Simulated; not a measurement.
# Al3Cu: a listed cell, distorted in several ways

Aim: see how energy, forces, stress and gap of Al3Cu answer to moves of single atoms, random distortions, further strains and shifts, distortions that keep the symmetry, other functionals. Nothing is relaxed unless a step says so.

Method: DFT PBE, scalar-relativistic, plane waves, PAW.

### Step 1. The starting structure

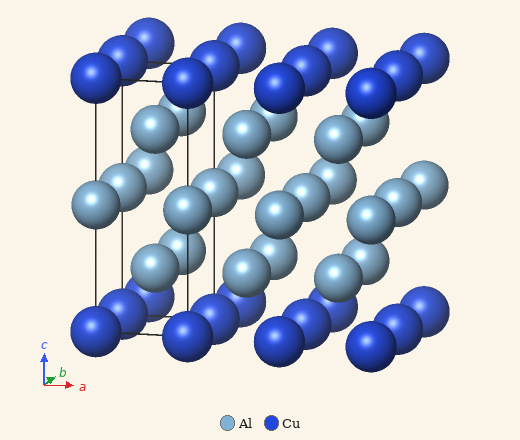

The starting structure, seen slightly off an axis (aluminium light blue, copper blue). 3×2×1 cells are drawn. Atoms on the faces are drawn again on the opposite ones.

Coordinates:

```
Al Cu
1.0
     2.77841    0.00000    0.00000
     0.00000    2.77841    0.00000
     0.00000    0.00000    7.51340
Al Cu
3 1
Direct
  0.00000 0.00000 0.50000
  0.50000 0.50000 0.22612
  0.50000 0.50000 0.77388
  0.00000 0.00000 0.00000
```

The structure comes from the Materials Project (structure only).

### Step 2. A change within the space group

Against the listed cell: strain xx, yy, zz, yz, xz, xy = +2.8, +2.8, +1.3, +0.0, +0.0, +0.0 %; atoms moved by 0.10 Å root mean square, at most 0.14 Å.

input.yaml

```yaml
crystal:
  lattice:
    - [2.8549227149, 0.0, 0.0]
    - [0.0, 2.8549227149, 0.0]
    - [0.0, 0.0, 7.6076214888]
  atoms:
    - { symbol: Al, position: [0.0, 0.0, 0.5] }
    - { symbol: Al, position: [0.5, 0.5, 0.2449380527] }
    - { symbol: Al, position: [0.5, 0.5, 0.7550619473] }
    - { symbol: Cu, position: [0.0, 0.0, 0.0] }
basis:
  ecutwfc: 420
kpoints:
  mp_grid: { grid: [16, 16, 6] }
hamiltonian:
  xc: pbe
scf:
  occupations: { method: gaussian, width: 0.1 }
output:
  forces: true
  stress: true
  eigenvalues: true
```

Output, cut to the lines that bear on the results:

```text
Warning: RAYON_NUM_THREADS=1 ignored (pool sized by the plan → 1); use --threads N
[...]
Pseudopotentials: kind: paw
Pseudopotential: Al, paw, valence charge 3, recommended cutoff 420 eV (normal), Al.paw
Pseudopotential: Cu, paw, valence charge 19, recommended cutoff 420 eV (normal), Cu.paw
Functional definition: PBE
[...]
Crystal: 4 atoms, lattice volume = 62.007 Å³
Basis set: ecut = 420 eV, 1221 PW (Γ), exchange–correlation on 40×40×108 points (8 copies of the dense FFT grid, shifted against one another)
Bands: 18, of which v1, the nominal top of the filled ones, is band 14 counted from 1 (13 counted from 0)
Symmetry: 16 space group operations
Space group: P4/mmm (ITA 123), of the structure as read, at distance tolerance 4.0e-5 Å
k-points: 180 of 1536
[...]
SCF iter   1: F=—  HF=-8237.887836 eV  |F-HF|=—  |Δ(HF+E_count)|=         —  Δρ=1.37e-3  dr2=3.07e-3  ethr=1.77e-3  ⟨swp⟩=5.9  Hψ=17271  notcnv=0
[...]
SCF iter   6: F=-8237.887591 eV  HF=-8237.887591 eV  |F-HF|=9.75e-8  |Δ(HF+E_count)|=   4.74e-8  Δρ=1.03e-5  dr2=8.28e-8  ethr=3.57e-10  ⟨swp⟩=4.0  Hψ=12396  notcnv=0
[...]
SCF converged after 6 iterations
Free energy (F): -8237.887591 eV
[...]
E sigma→0 (E₀):  -8237.884634 eV
Entropy (-TS):   -0.005915 eV (-1.479 meV/atom)
Fermi energy:    9.470388 eV
[...]
--- Forces (eV/Å), atoms counted from 1 ---
  atom   1  Al    -0.00000000     0.00000000     0.00000000
  atom   2  Al     0.00000000     0.00000000    -0.81842888
  atom   3  Al     0.00000000     0.00000000     0.81842888
  atom   4  Cu     0.00000000     0.00000000     0.00000000
[...]
--- Stress (GPa, compression-positive) ---
       -3.383095      -0.000000      -0.000000
       -0.000000      -3.383095      -0.000000
       -0.000000      -0.000000      -0.963570
  P = ⅓ Tr σ = -2.5766 GPa (-25.766 kbar)
--- Band table (eV; the first three rows and the last of 180) ---
  k-point 0: bands = ["-103.5630", "-60.9644", "-60.9050", "-60.9050", "-1.4056", "1.0207", "1.7278", "5.7112", "5.7732", "6.4938", "6.4938", "6.8293", "8.0807", "10.4916", "15.2114", "15.3554", "15.3554", "17.1720"]
[...]
```

It took 5 s on 1 thread of an x86-64 CPU, shared host; peak memory 0.5 GiB.

### Step 3. Random moves and strain, cell strained

What differs from the listed cell: strain xx, yy, zz, yz, xz, xy = +0.8, +1.0, +0.7, -0.1, +0.5, -0.5 %; atoms moved by 0.10 Å root mean square, at most 0.11 Å.

input.yaml

```yaml
crystal:
  lattice:
    - [2.7993268223, -0.0130029374, 0.0138920271]
    - [-0.0130029374, 2.8073286299, -0.0024727808]
    - [0.037567017, -0.006686929, 7.564118883]
  atoms:
    - { symbol: Al, position: [0.0083753076, 0.0041210688, 0.4854952551] }
    - { symbol: Al, position: [0.4770011967, 0.5205693523, 0.2306687062] }
    - { symbol: Al, position: [0.4909984339, 0.4966995458, 0.7870582802] }
    - { symbol: Cu, position: [0.023628661, -0.0213863677, -0.0032222415] }
basis:
  ecutwfc: 420
kpoints:
  mp_grid: { grid: [14, 14, 6] }
hamiltonian:
  xc: pbe
scf:
  occupations: { method: gaussian, width: 0.1 }
output:
  forces: true
  stress: true
  eigenvalues: true
  populations: true
```

Output, cut to the lines that bear on the results:

```text
Warning: RAYON_NUM_THREADS=1 ignored (pool sized by the plan → 1); use --threads N
[...]
Pseudopotentials: kind: paw
Pseudopotential: Al, paw, valence charge 3, recommended cutoff 420 eV (normal), Al.paw
Pseudopotential: Cu, paw, valence charge 19, recommended cutoff 420 eV (normal), Cu.paw
Functional definition: PBE
[...]
Crystal: 4 atoms, lattice volume = 59.441 Å³
Basis set: ecut = 420 eV, 1195 PW (Γ), exchange–correlation on 40×40×108 points (8 copies of the dense FFT grid, shifted against one another)
Bands: 18, of which v1, the nominal top of the filled ones, is band 14 counted from 1 (13 counted from 0)
Symmetry: 1 space group operations
Space group: P1 (ITA 1), of the structure as read, at distance tolerance 3.9e-5 Å
k-points: 592 of 1176 (time reversal used)
[...]
E sigma→0 (E₀):  -8237.923588 eV
Entropy (-TS):   -0.006075 eV (-1.519 meV/atom)
Fermi energy:    10.164780 eV
[...]
--- Forces (eV/Å), atoms counted from 1 ---
  atom   1  Al    -0.17931561     0.08702894     0.88921746
  atom   2  Al     0.29951553    -0.21918723    -0.61623565
  atom   3  Al     0.28433186    -0.12263272    -0.72628854
  atom   4  Cu    -0.40451452     0.25477736     0.45328398
[...]
--- Stress (GPa, compression-positive) ---
        2.044078      -0.006823      -1.260163
       -0.006823       1.815878       0.179142
       -1.260163       0.179142       4.372309
  P = ⅓ Tr σ = 2.7441 GPa (27.441 kbar)
--- Band table (eV; the first three rows and the last of 592) ---
  k-point 0: bands = ["-103.4952", "-60.8970", "-60.8275", "-60.8252", "-1.0430", "1.2322", "1.9313", "5.6635", "5.7643", "6.5213", "6.5339", "6.9075", "8.5193", "10.7543", "16.2015", "16.4344", "16.5457", "17.9577"]
[...]
--- Löwdin populations: 4 sites ---
  site symbol       q [e]
     0     Al      2.9468
     1     Al      3.2155
     2     Al      3.2626
     3     Cu     18.3455
  spilling = 0.008202 (of n_electrons = 28.000000)
```

Run time: 33 s. Hardware: 1 thread of an x86-64 CPU, shared host; peak memory 0.89 GiB.

Site by site:

| atom | Löwdin electrons |
| --- | --- |
| Al1 | 2.95 |
| Al2 | 3.22 |
| Al3 | 3.26 |
| Cu4 | 18.35 |

The Löwdin counts miss 0.23 of the 28 electrons, which the atomic orbitals do not span, so they are no charges.

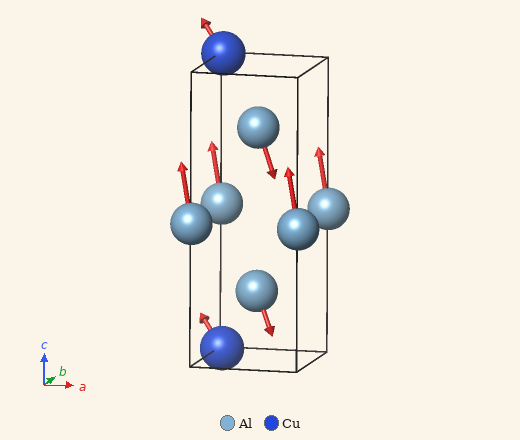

The distorted cell with the forces as red arrows; the longest stands for 0.91 eV/Å.

### Step 4. A distortion of lower symmetry

The change: strain xx, yy, zz, yz, xz, xy = +2.1, +2.1, +8.6, -0.3, -0.3, +6.0 %; atoms moved by 0.03 Å root mean square, at most 0.04 Å.

input.yaml

```yaml
crystal:
  lattice:
    - [2.8355850131, 0.1667043258, -0.0074183425]
    - [0.1667043258, 2.8355850131, -0.0074183425]
    - [-0.0200607871, -0.0200607871, 8.161133918]
  atoms:
    - { symbol: Al, position: [0.0035799335, -0.0035799335, 0.5] }
    - { symbol: Al, position: [0.4933898401, 0.4907570969, 0.2234326389] }
    - { symbol: Al, position: [0.5092429031, 0.5066101599, 0.7765673611] }
    - { symbol: Cu, position: [-0.0062126767, 0.0062126767, 0.0] }
basis:
  ecutwfc: 420
kpoints:
  mp_grid: { grid: [14, 14, 6] }
hamiltonian:
  xc: pbe
scf:
  occupations: { method: gaussian, width: 0.1 }
output:
  forces: true
  stress: true
  eigenvalues: true
  populations: true
```

Output, cut to the lines that bear on the results:

```text
Warning: RAYON_NUM_THREADS=1 ignored (pool sized by the plan → 1); use --threads N
[...]
Pseudopotentials: kind: paw
Pseudopotential: Al, paw, valence charge 3, recommended cutoff 420 eV (normal), Al.paw
Pseudopotential: Cu, paw, valence charge 19, recommended cutoff 420 eV (normal), Cu.paw
Functional definition: PBE
[...]
Crystal: 4 atoms, lattice volume = 65.392 Å³
Basis set: ecut = 420 eV, 1283 PW (Γ), exchange–correlation on 40×40×120 points (8 copies of the dense FFT grid, shifted against one another)
Bands: 18, of which v1, the nominal top of the filled ones, is band 14 counted from 1 (13 counted from 0)
Symmetry: 2 space group operations
Space group: C2 (ITA 5), of the structure as read, at distance tolerance 4.0e-5 Å
k-points: 324 of 1176 (time reversal used)
[...]
E sigma→0 (E₀):  -8237.828516 eV
Entropy (-TS):   -0.006179 eV (-1.545 meV/atom)
Fermi energy:    8.950356 eV
[...]
--- Forces (eV/Å), atoms counted from 1 ---
  atom   1  Al     0.00109190    -0.00109190     0.00000000
  atom   2  Al    -0.01206041     0.04579897     0.04572733
  atom   3  Al    -0.04579897     0.01206041    -0.04572733
  atom   4  Cu     0.05676895    -0.05676895     0.00000000
[...]
--- Stress (GPa, compression-positive) ---
       -4.086356      -3.603159       0.106324
       -3.603159      -4.086356       0.106324
        0.106324       0.106324      -8.948033
  P = ⅓ Tr σ = -5.7069 GPa (-57.069 kbar)
--- Band table (eV; the first three rows and the last of 324) ---
  k-point 0: bands = ["-104.3332", "-61.7461", "-61.6902", "-61.6435", "-1.5272", "0.4956", "0.9094", "4.8622", "4.9540", "5.6209", "5.8120", "6.0413", "6.7418", "8.6222", "15.4526", "15.6699", "16.1679", "16.9646"]
[...]
--- Löwdin populations: 4 sites ---
  site symbol       q [e]
     0     Al      2.9522
     1     Al      3.2301
     2     Al      3.2301
     3     Cu     18.3668
  spilling = 0.007884 (of n_electrons = 28.000000)
```

Wall time 20 s (1 thread of an x86-64 CPU, shared host); peak memory 0.68 GiB.

Site by site:

| atom | Löwdin electrons |
| --- | --- |
| Al1 | 2.95 |
| Al2 | 3.23 |
| Al3 | 3.23 |
| Cu4 | 18.37 |

The Löwdin counts miss 0.22 of the 28 electrons, which the atomic orbitals do not span, so they are no charges.

### Step 5. One atom moved

What differs from the listed cell: atom 3 (Al) moved by 0.04 Å.

input.yaml

```yaml
crystal:
  lattice:
    - [2.7784054294, 0.0, 0.0]
    - [0.0, 2.7784054294, 0.0]
    - [0.0, 0.0, 7.51340341]
  atoms:
    - { symbol: Al, position: [0.0, 0.0, 0.5] }
    - { symbol: Al, position: [0.5, 0.5, 0.22611551] }
    - { symbol: Al, position: [0.5, 0.5, 0.7798737864] }
    - { symbol: Cu, position: [0.0, 0.0, 0.0] }
basis:
  ecutwfc: 420
kpoints:
  mp_grid: { grid: [14, 14, 6] }
hamiltonian:
  xc: pbe
scf:
  occupations: { method: gaussian, width: 0.1 }
output:
  forces: true
  stress: true
  eigenvalues: true
  populations: true
```

Output, cut to the lines that bear on the results:

```text
Warning: RAYON_NUM_THREADS=1 ignored (pool sized by the plan → 1); use --threads N
[...]
Pseudopotentials: kind: paw
Pseudopotential: Al, paw, valence charge 3, recommended cutoff 420 eV (normal), Al.paw
Pseudopotential: Cu, paw, valence charge 19, recommended cutoff 420 eV (normal), Cu.paw
Functional definition: PBE
[...]
Crystal: 4 atoms, lattice volume = 58.000 Å³
Basis set: ecut = 420 eV, 1157 PW (Γ), exchange–correlation on 40×40×108 points (8 copies of the dense FFT grid, shifted against one another)
Bands: 18, of which v1, the nominal top of the filled ones, is band 14 counted from 1 (13 counted from 0)
Symmetry: 8 space group operations
Space group: P4mm (ITA 99), of the structure as read, at distance tolerance 3.9e-5 Å
k-points: 144 of 1176 (time reversal used)
[...]
E sigma→0 (E₀):  -8238.040241 eV
Entropy (-TS):   -0.005284 eV (-1.321 meV/atom)
Fermi energy:    10.504314 eV
[...]
--- Forces (eV/Å), atoms counted from 1 ---
  atom   1  Al    -0.00000000     0.00000000     0.11212064
  atom   2  Al    -0.00000000     0.00000000    -0.05394565
  atom   3  Al    -0.00000000     0.00000000    -0.19119129
  atom   4  Cu    -0.00000000     0.00000000     0.13301558
[...]
--- Stress (GPa, compression-positive) ---
        3.348835       0.000000       0.000000
        0.000000       3.348835       0.000000
        0.000000       0.000000       5.541805
  P = ⅓ Tr σ = 4.0798 GPa (40.798 kbar)
--- Band table (eV; the first three rows and the last of 144) ---
  k-point 0: bands = ["-103.2104", "-60.6126", "-60.5392", "-60.5392", "-0.8580", "1.5917", "1.9166", "5.9255", "6.0276", "6.8278", "6.8278", "7.2193", "8.7321", "11.1163", "16.7019", "17.0108", "17.0108", "18.2925"]
[...]
--- Löwdin populations: 4 sites ---
  site symbol       q [e]
     0     Al      2.9454
     1     Al      3.2380
     2     Al      3.2474
     3     Cu     18.3419
  spilling = 0.008116 (of n_electrons = 28.000000)
```

Run time: 9.2 s. Hardware: 1 thread of an x86-64 CPU, shared host; peak memory 0.5 GiB.

Per atom:

| atom | Löwdin electrons |
| --- | --- |
| Al1 | 2.95 |
| Al2 | 3.24 |
| Al3 | 3.25 |
| Cu4 | 18.34 |

The Löwdin counts miss 0.23 of the 28 electrons, which the atomic orbitals do not span, so they are no charges.

(Part 1 of 2 ends here.)
